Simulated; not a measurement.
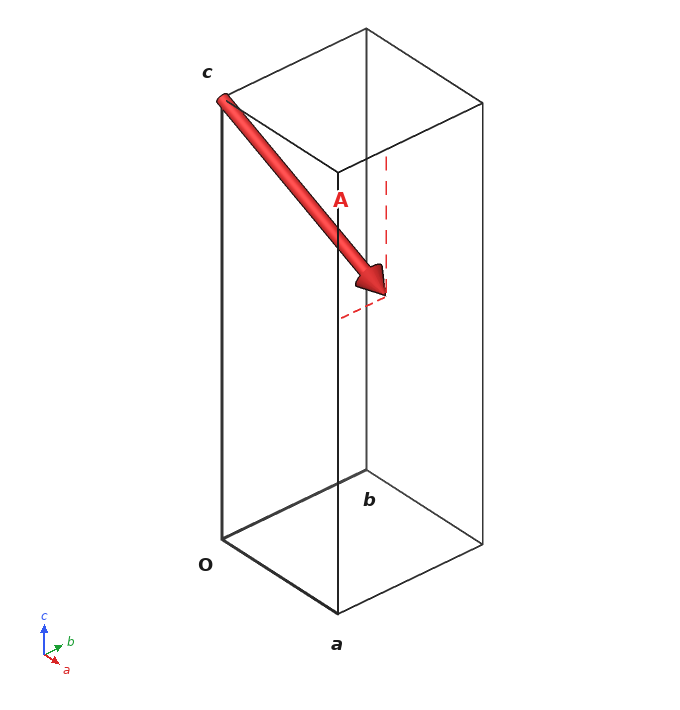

Crystal: KPt, the input geometry of an electronic-structure calculation (not necessarily at equilibrium). The arrow starts at a corner of the unit cell and ends on its surface; where a tip isn't a corner, dashed lines run from it parallel to the axes. All values are computed from the atomic coordinates in the standard setting (tolerance 0.002 Å).

a = 3.001 Å, b = 3.001 Å, c = 5.346 Å, α = 90.00°, β = 90.00°, γ = 120.00°.

Question: Index the direction.

Answer: Arrow A runs from (0, 0, 1) to (1, 1/3, 2/3), so [3 1 −1], in four indices [5 −1 −4 −3].

Question: How long is the vector ua + vb + wc?

Answer: 9.571 Å.

Question: In No. 187, P-6m2, how many directions are equivalent to A (Laue class 6/mmm, both senses counted)?

Answer: 24.

Cost: the LDA single point behind this (2 atoms in its input) took 19 s (wall time) on one thread (processor not recorded). The program was a development build.
